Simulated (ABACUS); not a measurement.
HgI2: band-structure run (part 1 of 2)

HgI2 (6 atoms in the cell), computed with Kohn-Sham DFT of a periodic cell, PBEsol, PseudoDojo NC SR 0.4.1 PBEsol standard, no spin polarisation (ABACUS 3.10.1).

The structure derives from an entry of the Crystallography Open Database. It belongs to a series of runs on one base structure; here: bands on the converged density.

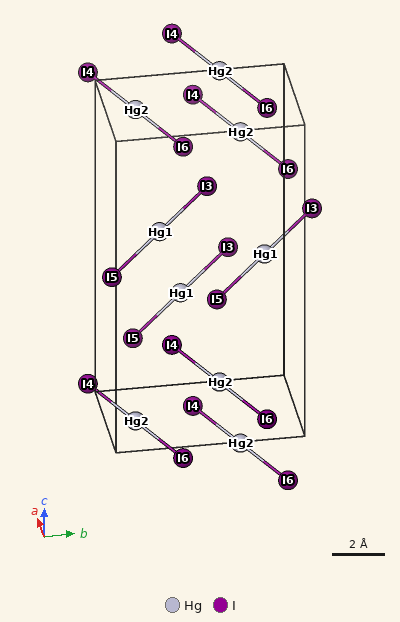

The structure as given in the input (ball-and-stick view of the cell 2 times as large as that of the calculation, set on its symmetry axes, seen at an oblique angle; atoms are numbered from 1 in the order of the input). An atom can appear more than once, as a periodic image. Near neighbours in the periodic cell (some may lie outside the picture): Hg has 2 I at 2.63 Å; I has 1 Hg at 2.63 Å.

### Input file
```
INPUT_PARAMETERS
suffix              HgI2
calculation         nscf
basis_type          pw
pseudo_dir          ./
symmetry            -1
dft_functional      pbesol
ecutwfc             71.0
pseudo_rcut         7
nspin               1
nbands              47
ks_solver           dav
smearing_method     fd
smearing_sigma      0.00367493
scf_thr             1e-08
scf_nmax            100
mixing_type         broyden
mixing_beta         0.7
init_chg            file
pw_diag_thr         1e-07
out_band            1
kpar                4
```

### File STRU
```
ATOMIC_SPECIES
Hg 200.5920 Hg.upf
I 126.9045 I.upf

LATTICE_CONSTANT
1.8897261246

LATTICE_VECTORS
2.3668000000 -3.7041500000 0.0000000000
2.3668000000 3.7041500000 0.0000000000
0.0000000000 0.0000000000 13.9430000000

ATOMIC_POSITIONS
Direct

Hg
0.0
2
0.3414000000 0.6586000000 0.5039000000 1 1 1
0.6586000000 0.3414000000 0.0039000000 1 1 1

I
0.0
4
0.5931000000 0.4069000000 0.3711000000 1 1 1
0.4069000000 0.5931000000 0.8711000000 1 1 1
0.0894000000 0.9106000000 0.6368000000 1 1 1
0.9106000000 0.0894000000 0.1368000000 1 1 1
```

### File KPT
```
K_POINTS
14
Line
0.00000000 0.00000000 0.00000000 6 // G
0.35206715 0.35206715 0.00000000 6 // X
0.00000000 0.50000000 0.00000000 6 // S
0.00000000 0.50000000 0.50000000 6 // R
0.35206715 0.35206715 0.50000000 6 // A
0.00000000 0.00000000 0.50000000 6 // Z
0.00000000 0.00000000 0.00000000 6 // G
-0.50000000 0.50000000 0.00000000 6 // Y
-0.35206715 0.64793285 0.00000000 6 // X1
-0.35206715 0.64793285 0.50000000 6 // A1
-0.50000000 0.50000000 0.50000000 6 // T
-0.50000000 0.50000000 0.00000000 1 // Y
0.00000000 0.00000000 0.50000000 6 // Z
-0.50000000 0.50000000 0.50000000 1 // T
```

Run on 4 threads of Intel Xeon (Granite Rapids), 32 GiB of memory available, shared host.

Command:
```bash
OMP_NUM_THREADS=1 mpirun -np 4 abacus > log
```

### Log
```
ABACUS v3.10.1

               Atomic-orbital Based Ab-initio Computation at UStc

 ------------------------------------------------------------------------------------

 READING GENERAL INFORMATION
                           global_out_dir = OUT.HgI2/
                           global_in_card = INPUT
                               pseudo_dir = ./
                              orbital_dir =
                                    DSIZE = 4
                                    GSIZE = 1

 READING UNITCELL INFORMATION
                                    ntype = 2
                  lattice constant (Bohr) = 1.88973
              lattice constant (Angstrom) = 1

 READING ATOM TYPE 1
                               atom label = Hg
                      L=0, number of zeta = 1
                      L=1, number of zeta = 1
                      L=2, number of zeta = 1
             number of atom for this type = 2

 READING ATOM TYPE 2
                               atom label = I
                      L=0, number of zeta = 1
                      L=1, number of zeta = 1
                      L=2, number of zeta = 1
             number of atom for this type = 4

                        TOTAL ATOM NUMBER = 6
DIRECT COORDINATES
    atom                   x                   y                   z     mag                  vx                  vy                  vz
taud_Hg1            0.3414000000        0.6586000000        0.5039000000  0.0000        0.0000000000        0.0000000000        0.0000000000
taud_Hg2            0.6586000000        0.3414000000        0.0039000000  0.0000        0.0000000000        0.0000000000        0.0000000000
taud_I1            0.5931000000        0.4069000000        0.3711000000  0.0000        0.0000000000        0.0000000000        0.0000000000
taud_I2            0.4069000000        0.5931000000        0.8711000000  0.0000        0.0000000000        0.0000000000        0.0000000000
taud_I3            0.0894000000        0.9106000000        0.6368000000  0.0000        0.0000000000        0.0000000000        0.0000000000
taud_I4            0.9106000000        0.0894000000        0.1368000000  0.0000        0.0000000000        0.0000000000        0.0000000000

                          Volume (Bohr^3) = 1649.81
                             Volume (A^3) = 244.476

 Lattice vectors: (Cartesian coordinate: in unit of a_0)
              +2.3668            -3.70415                  +0
              +2.3668            +3.70415                  +0
                   +0                  +0             +13.943
 Reciprocal vectors: (Cartesian coordinate: in unit of 2 pi/a_0)
            +0.211256           -0.134984                  +0
            +0.211256           +0.134984                  -0
                   -0                  -0          +0.0717206
 The esolver type has been set to : ksdft_pw

                PAO radial cut off (Bohr) = 7

 Read in pseudopotential file is Hg.upf
                     pseudopotential type = NC
          exchange-correlation functional = PBESOL
                 nonlocal core correction = 1
                        valence electrons = 20
                                     lmax = 3
                           number of zeta = 4
                     number of projectors = 7
                           L of projector = 0
                           L of projector = 0
                           L of projector = 1
                           L of projector = 1
                           L of projector = 2
                           L of projector = 2
                           L of projector = 3
                PAO radial cut off (Bohr) = 7

 Read in pseudopotential file is I.upf
                     pseudopotential type = NC
          exchange-correlation functional = PBESOL
                 nonlocal core correction = 1
                        valence electrons = 7
                                     lmax = 2
                           number of zeta = 2
                     number of projectors = 6
                           L of projector = 0
                           L of projector = 0
                           L of projector = 1
                           L of projector = 1
                           L of projector = 2
                           L of projector = 2
     initial pseudo atomic orbital number = 36

 SETUP THE ELECTRONS NUMBER
            electron number of element Hg = 20
      total electron number of element Hg = 40
             electron number of element I = 7
       total electron number of element I = 28
            AUTOSET number of electrons:  = 68
                           occupied bands = 34
                                   NBANDS = 47
                                   NLOCAL = 54

%%%%%%%%%%%%%%%%%%%%%%%%%%%%%%%%%%%%%%%%%%%%%%%%%%%%%%%%%%%%%%%%%%%%%%%%%%%%%%%%%%%%%%%%%%%%%%%%%%%%%%%%%%
 Warning: the number of valence electrons in pseudopotential > 12 for Hg: [Xe] 4f14 5d10 6s2
 Pseudopotentials with additional electrons can yield (more) accurate outcomes, but may be less efficient.
 If you're confident that your chosen pseudopotential is appropriate, you can safely ignore this warning.
%%%%%%%%%%%%%%%%%%%%%%%%%%%%%%%%%%%%%%%%%%%%%%%%%%%%%%%%%%%%%%%%%%%%%%%%%%%%%%%%%%%%%%%%%%%%%%%%%%%%%%%%%%

 SETUP THE PLANE WAVE BASIS
 energy cutoff for charge/potential (unit:Ry) = 284
            fft grid for charge/potential = [ 45, 45, 144 ]
                        fft grid division = [ 1, 1, 1 ]
        big fft grid for charge/potential = [ 45, 45, 144 ]
                                     nbxx = 291600
                                     nrxx = 291600

 SETUP PLANE WAVES FOR CHARGE/POTENTIAL
                    number of plane waves = 133335
                         number of sticks = 1411

 PARALLEL PW FOR CHARGE/POTENTIAL
     PROC   COLUMNS(POT)             PW
        1           1411         133335
 --------------- sum -------------------
        1           1411         133335
                            number of |g| = 17719
                                  max |g| = 25.6878
                                  min |g| = 0

----------- Double Check Mixing Parameters Begin ------------
mixing_type: broyden
mixing_beta: 0.7
mixing_gg0: 1
mixing_gg0_min: 0.1
mixing_ndim: 8
----------- Double Check Mixing Parameters End ------------

 SETUP K-POINTS
                                    nspin = 1
                                   nkstot = 74
K-POINTS DIRECT COORDINATES
 KPOINTS    DIRECT_X    DIRECT_Y    DIRECT_Z  WEIGHT
       1  0.00000000  0.00000000  0.00000000  1.0000
       2  0.05867786  0.05867786  0.00000000  1.0000
       3  0.11735572  0.11735572  0.00000000  1.0000
       4  0.17603357  0.17603357  0.00000000  1.0000
       5  0.23471143  0.23471143  0.00000000  1.0000
       6  0.29338929  0.29338929  0.00000000  1.0000
       7  0.35206715  0.35206715  0.00000000  1.0000
       8  0.29338929  0.37672262  0.00000000  1.0000
       9  0.23471143  0.40137810  0.00000000  1.0000
      10  0.17603357  0.42603357  0.00000000  1.0000
      11  0.11735572  0.45068905  0.00000000  1.0000
      12  0.05867786  0.47534453  0.00000000  1.0000
      13  0.00000000  0.50000000  0.00000000  1.0000
      14  0.00000000  0.50000000  0.08333333  1.0000
      15  0.00000000  0.50000000  0.16666667  1.0000
      16  0.00000000  0.50000000  0.25000000  1.0000
      17  0.00000000  0.50000000  0.33333333  1.0000
      18  0.00000000  0.50000000  0.41666667  1.0000
      19  0.00000000  0.50000000  0.50000000  1.0000
      20  0.05867786  0.47534453  0.50000000  1.0000
      21  0.11735572  0.45068905  0.50000000  1.0000
      22  0.17603357  0.42603357  0.50000000  1.0000
      23  0.23471143  0.40137810  0.50000000  1.0000
      24  0.29338929  0.37672262  0.50000000  1.0000
      25  0.35206715  0.35206715  0.50000000  1.0000
      26  0.29338929  0.29338929  0.50000000  1.0000
      27  0.23471143  0.23471143  0.50000000  1.0000
      28  0.17603357  0.17603357  0.50000000  1.0000
      29  0.11735572  0.11735572  0.50000000  1.0000
      30  0.05867786  0.05867786  0.50000000  1.0000
[... 44 further k points ...]

           k-point number in this process = 19
       minimum distributed K point number = 18

[... K-POINTS CARTESIAN COORDINATES: 19 rows ...]

[... K-POINTS DIRECT COORDINATES: 19 rows ...]

 SETUP PLANE WAVES FOR WAVE FUNCTIONS
     energy cutoff for wavefunc (unit:Ry) = 71
              fft grid for wave functions = [ 45, 45, 144 ]
                    number of plane waves = 19801
                         number of sticks = 395

 PARALLEL PW FOR WAVE FUNCTIONS
     PROC   COLUMNS(POT)             PW
        1            395          19801
 --------------- sum -------------------
        1            395          19801

 SETUP NONLOCAL PSEUDOPOTENTIALS IN PLANE WAVE BASIS
 Hg non-local projectors:
 projector 1 L=0
 projector 2 L=0
 projector 3 L=1
 projector 4 L=1
 projector 5 L=2
 projector 6 L=2
 projector 7 L=3
 I non-local projectors:
 projector 1 L=0
 projector 2 L=0
 projector 3 L=1
 projector 4 L=1
 projector 5 L=2
 projector 6 L=2
      TOTAL NUMBER OF NONLOCAL PROJECTORS = 122

 Init Non-Local PseudoPotential table :
 Init Non-Local-Pseudopotential done.

                                     npwx = 16738

 Make real space PAO into reciprocal space.
       max mesh points in Pseudopotential = 701
     dq(describe PAO in reciprocal space) = 0.01
                                    max q = 1015

 number of pseudo atomic orbitals for Hg is 4
WARNING: norm of atomic wavefunction # 3 of atomic type Hg is 0.999987, renormalized
WARNING: norm of atomic wavefunction # 4 of atomic type Hg is 0.998956, renormalized

 number of pseudo atomic orbitals for I is 2
WARNING: norm of atomic wavefunction # 1 of atomic type I is 0.999992, renormalized
WARNING: norm of atomic wavefunction # 2 of atomic type I is 0.999442, renormalized

 -------------------------------------------
 NONSELF-CONSISTENT
 -------------------------------------------
                                 init_chg = file
 try to read charge from file
 Read in the charge density: OUT.HgI2//HgI2-CHARGE-DENSITY.restart

 PW ALGORITHM --------------- ION=   1  ELEC=   1--------------------------------

 k(1/74) Iter steps (avg)=29 threshold=1e-07
 k(2/74) Iter steps (avg)=29 threshold=1e-07
 k(3/74) Iter steps (avg)=27 threshold=1e-07

 k(4/74) Iter steps (avg)=25 threshold=1e-07

 k(5/74) Iter steps (avg)=23 threshold=1e-07

 k(6/74) Iter steps (avg)=29 threshold=1e-07

 k(7/74) Iter steps (avg)=22 threshold=1e-07
 k(8/74) Iter steps (avg)=23 threshold=1e-07
 k(9/74) Iter steps (avg)=25 threshold=1e-07
 k(10/74) Iter steps (avg)=24 threshold=1e-07
 k(11/74) Iter steps (avg)=23 threshold=1e-07
 k(12/74) Iter steps (avg)=26 threshold=1e-07
 k(13/74) Iter steps (avg)=22 threshold=1e-07
 k(14/74) Iter steps (avg)=21 threshold=1e-07
 k(15/74) Iter steps (avg)=25 threshold=1e-07
 k(16/74) Iter steps (avg)=24 threshold=1e-07
 k(17/74) Iter steps (avg)=30 threshold=1e-07
 k(18/74) Iter steps (avg)=32 threshold=1e-07
 k(19/74) Iter steps (avg)=25 threshold=1e-07
[... levels at 19 k points of this process ...]

 Density error is 0.00000000000
                          Error Threshold = 1.00000000000e-07
----------------------------------------------------------
     Energy           Rydberg                 eV
```
